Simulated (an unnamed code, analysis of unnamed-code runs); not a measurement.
# Reproducing a measured local vibrational mode: Na-H pair in ZnO, part 2 of 2

Aim: the local vibrational mode of the Na-H pair in ZnO, to be set beside the measurement. Set-up: PBE, 72-site cell, PBE lattice, 420 eV, k: the single point 1/4 1/4 1/4, 17 sites displaced. The model is a cell of 72 host atoms with Na put on another atom's site and H put in between. The frequencies come from force constants among the defect atom and its neighbours, with the masses of the isotopes named.

unnamed code; PBE, 72-site cell, PBE lattice, 420 eV, k: the single point 1/4 1/4 1/4, 17 sites displaced.

So far: Starting point; Relaxation, charge 0.

## Step 2: Relaxation, charge 0 (continued)

Level of this step: plane-wave PAW DFT, PBE; relaxation of all atoms of a defect supercell (unnamed code).

Step by step:

| step | energy less that of the first step (eV) | largest force component (eV/Å) |
| --- | --- | --- |
| 1 | 0.0000 | 2.4435 |
| 2 | -1.2594 | 1.8236 |
| 3 | -1.9568 | 0.2123 |
| 4 | -1.9834 | 0.0644 |
| 5 | -1.9847 | 0.0135 |
| 6 | -1.9850 | 0.0071 |

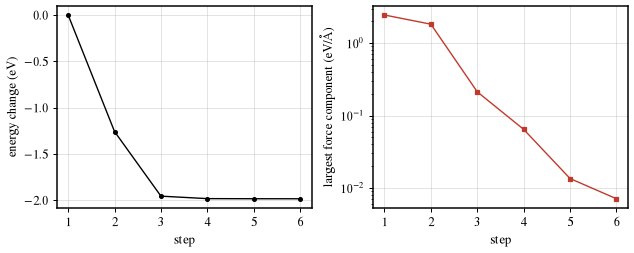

Energy and largest force along the relaxation.

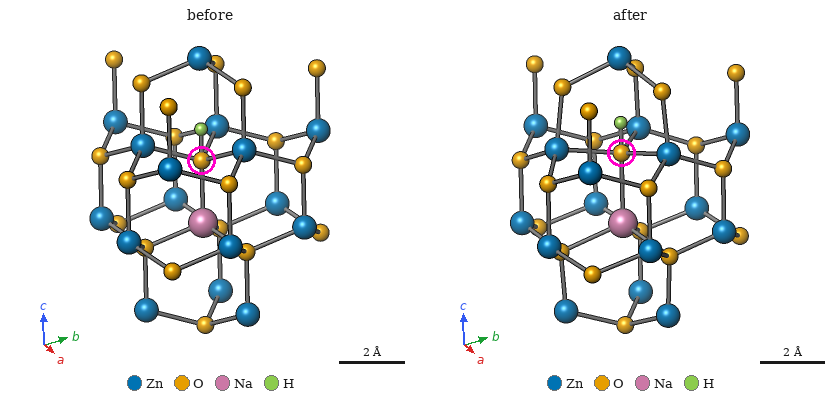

Before and after: the atoms that start within 5 Å of the centre. O39, which moves most, is ringed if it is among them.

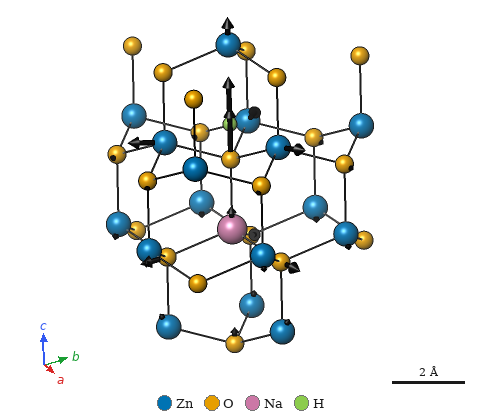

Displacements in the relaxation from the typed sites near the centre, exaggerated; the longest in the cell stands for 0.36 Å.

The atoms that moved most (Å, from the sites as typed, ahead of the random displacement):

| atom | dx | dy | dz | length |
| --- | --- | --- | --- | --- |
| O39 | -0.002 | 0.001 | 0.355 | 0.355 |
| H73 | 0.003 | -0.004 | 0.330 | 0.330 |
| Zn37 | -0.185 | 0.107 | 0.016 | 0.214 |
| Zn29 | -0.003 | -0.213 | 0.014 | 0.214 |
| Zn61 | 0.182 | 0.109 | 0.015 | 0.212 |
| O28 | 0.002 | -0.156 | -0.029 | 0.158 |
| O60 | 0.135 | 0.074 | -0.029 | 0.157 |
| O36 | -0.126 | 0.073 | -0.029 | 0.149 |

Neighbours of the ideal centre at the end:

| atom | distance (Å) |
| --- | --- |
| O39 | 0.856 |
| Na38 | 1.418 |
| H73 | 1.837 |
| Zn29 | 2.401 |
| Zn61 | 2.402 |
| Zn37 | 2.404 |
| O36 | 2.982 |
| O28 | 2.987 |
| O60 | 2.987 |

Neighbours of the added atoms: H73: O39 0.98, Zn34 2.09, Zn29 2.21 Å.

Read from the output:

```
free energy : -138110.1046 eV
```

The relaxation ends 27 meV an atom lower than the displaced start, with a largest force component of 0.0071 eV/Å.

## Step 3: Local vibrational modes

A local mode lives on the defect and the atoms next to it, so only the sites listed in the input are displaced, which costs far fewer SCF runs than the whole cell would.

This step: plane-wave PAW DFT, PBE; finite-displacement force constants among the atoms nearest to a defect, the others at rest.

Contents of modes/input.yaml:

```yaml
crystal:
  lattice:
    - [9.83855992, 0.0, 0.0]
    - [-4.91927996, 8.52044283, 0.0]
    - [0.0, 0.0, 10.58650209]
  atoms:
    - { symbol: Zn, position: [0.111086105, 0.222769412, 0.249021627] }
    - { symbol: Zn, position: [0.22173015, 0.110963553, 8.5072e-05] }
[... 4 atom lines left out ...]
    - { symbol: O, position: [0.219064862, 0.110327477, 0.687742207] }
[... 20 atom lines left out ...]
    - { symbol: O, position: [0.435614921, 0.204138324, 0.436830032] }
    - { symbol: Zn, position: [0.431704018, 0.197381863, 0.751383329] }
[... 1 atom line left out ...]
    - { symbol: O, position: [0.557416923, 0.110398714, 0.687604138] }
[... 4 atom lines left out ...]
    - { symbol: O, position: [0.435934827, 0.564251095, 0.436886968] }
    - { symbol: Zn, position: [0.432021508, 0.568300348, 0.751547551] }
    - { symbol: Na, position: [0.555815753, 0.444295526, 0.508347677] }
    - { symbol: O, position: [0.555516125, 0.444719699, 0.72317642] }
[... 20 atom lines left out ...]
    - { symbol: O, position: [0.795958223, 0.5644555, 0.436887946] }
    - { symbol: Zn, position: [0.80268283, 0.568489312, 0.751495185] }
[... 1 atom line left out ...]
    - { symbol: O, position: [0.88983008, 0.442845244, 0.687653157] }
[... 9 atom lines left out ...]
    - { symbol: H, position: [0.555624433, 0.444095796, 0.815818672] }
basis:
  ecutwfc: 420
  xc_grid: 2
hamiltonian:
  xc: pbe
kpoints:
  mp_grid: { grid: [1, 1, 1], shift: [0.25, 0.25, 0.25] }
scf:
  occupations: { method: fermi_dirac, width: 0.01 }
  max_iter: 120
output: {}
checkpoint:
  read: "../relax.run"
phonons:
  supercell: [1, 1, 1]
  displaced_sites: [1, 6, 14, 28, 30, 31, 33, 36, 37, 38, 39, 46, 60, 62, 63, 70, 72]
```

Launch:

```
dft run input.yaml --threads 4 --pin off --max-ram 7536MiB --backend cpu --events-out ev --progress --plain --runs-dir out
```

Numbers of over 12 decimals in the logs are rounded to 6 here.

What it wrote:

```text
[...]
Crystal: 73 atoms, lattice volume = 887.455 Å³
Basis set: ecut = 420 eV, 17351 PW (Γ), exchange–correlation on 144×144×144 points (8 copies of the dense FFT grid, shifted against one another)
Bands: 396, of which v1, the nominal top of the filled ones, is band 323 counted from 1 (322 counted from 0)
Symmetry: 1 space group operations
k-points: 1
[...]
Stability of the state it starts from, as read at its close in the unpolarized treatment: not read negative (Ritz values of 1 − χ₀K, real part plus size of imaginary part, from 1.1 to 1.4, by its mixing steps under no symmetry)
[...]
iter 1 solved again at ethr=3.94e-12 eV; its pass at ethr=3.10e-3 eV (dr2=2.55e-8 eV) is discarded
[...]
SCF iter   5: F=-138110.104601 eV  HF=-138110.104601 eV  |F-HF|=2.91e-11  |Δ(HF+E_count)|=  8.73e-11  Δρ=8.10e-8  dr2=3.83e-11  ethr=1.00e-12  ⟨swp⟩=4.0  Hψ=1670  notcnv=0
[...]
the frequencies, the zero-point energy and the sums are of the block with the acoustic sum rule laid on its rows. Row sums over every site: 7.3e-3 eV/Å² at the most
  transpose residual: 1.3e-4 eV/Å²
  largest component of a force at the reference: 7.1e-3 eV/Å on a named site, 4.0e-3 eV/Å on a site at rest
  frequencies among the named sites at Γ of the cell (cm⁻¹): 94.03 94.69 113.79 114.48 119.86 136.00 148.74 151.08 159.86 162.51 182.77 190.26 196.91 204.25 209.04 243.09 272.38 273.35 305.44 307.75 338.51 384.09 384.86 387.98 397.28 402.59 403.00 409.43 [...]
  unstable modes among the named sites: 0
  frequencies as built, with no sum rule (cm⁻¹): 94.02 94.69 113.80 114.49 119.87 136.02 148.74 151.08 159.86 162.51 182.78 190.26 196.91 204.27 209.19 243.11 272.38 273.35 305.45 307.75 338.62 384.09 384.86 387.98 397.28 402.59 403.00 409.43 410.33 411.09 [...]
  zero-point energy: 1.297773 eV/cell   skipped modes (ω ≤ 0): 0
  not written: the harmonic force-constant file, the file of eigenvectors (these modes' are written with the force constants), the density of states and the dispersion, which are of every site
[key lines of the parts left out:]
SCF converged after 5 iterations
Free energy (F): -138110.104601 eV
Fermi energy:    7.714404 eV
```

The job ended after 56 min (4 threads of Arm Neoverse V1, shared host; peak memory 2.2 GiB).

The column dr2 measures how far the density is from self-consistency, as an energy; F and HF (Harris–Foulkes) agree once it is small.

This step gave:

| Property | Result |
| --- | --- |
| free energy | -138110.1046 eV |

The modes with the largest weight on the probed atoms (the light atom of a pair), for the masses of each isotope. Modes of the displaced atoms (local only where they lie over the host's phonons):

| isotopes | mode (cm⁻¹) | share of the defect atoms |
| --- | --- | --- |
| H | 3488 | 0.943 |
| H | 747.8 | 0.941 |
| H | 738.7 | 0.938 |
| D | 2537 | 0.891 |
| D | 553.5 | 0.681 |
| D | 548.8 | 0.649 |

## Step 4: What came out

| Property | Result |
| --- | --- |
| distance from the defect atom to its nearest neighbour | 0.981 Å |
| O-H stretch, 1H | 3487 cm⁻¹ |
| time of the whole chain | 58 min on 4 threads |

O-H stretch, 1H: computed 3487 cm⁻¹, measured 3304 cm⁻¹; 183 cm⁻¹ (6 %) above the measurement. The computed value is harmonic, while the measured line is the anharmonic fundamental, which for X–H stretches usually lies a few per cent lower. Only the named neighbours move, so modes near the host's band are approximate.

[Logs are printed without paths, hosts, clocks, repeated set-up lines and the standing remarks that a program may print on its own settings, such as how far it seeks lower states.]

[Hosts, paths, dates, database ids (printed as entryN), source tags and the programs' standing remarks are cut or masked in the printed files.]

[For some hosts the program warned that the k-mesh of the response run may be too coarse for force constants and the static dielectric constant; such warnings are not shown here.]
